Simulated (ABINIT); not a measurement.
# Sr₃SbN: electron bands

Sr₃SbN in the cubic space group Pm3̄m; a = 5.195 Å. The bands below were calculated in ABINIT with the LDA functional (a plane-wave cutoff of 1088 eV). Dots are the computed points. Zero is the top of the valence band.

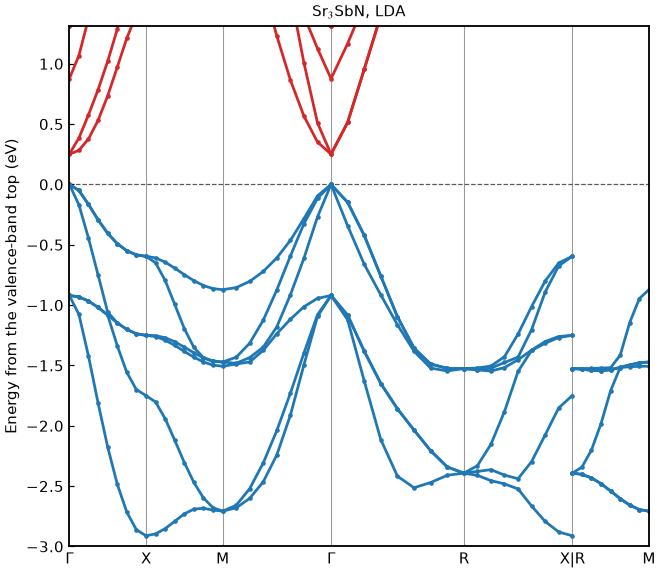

## Questions

1. Where on the path does the valence band peak?
2. Where does the lowest empty state lie?
3. Is the gap on this path direct, and how large is it?

## Answers

1. At Γ.
2. At Γ.
3. Direct, 0.25 eV.

The run leaves out spin–orbit coupling, which for Sb splits and shifts bands noticeably. The run says nothing on whether this crystal structure is the stable one.

Measured cost of this study's runs, whether or not they are used above (ABINIT, LDA, Sr3SbN, 5 atoms, cutoff 40 Ha), all on 4 MPI ranks of Arm Neoverse V1, shared host:

| run | k-mesh | wall time |
| --- | --- | --- |
| SCF | 4×4×4 | 74 s |
| bands | – | 1.8 min |

Each time is that of one step. Some steps read the files of earlier runs, which need not all be listed here.
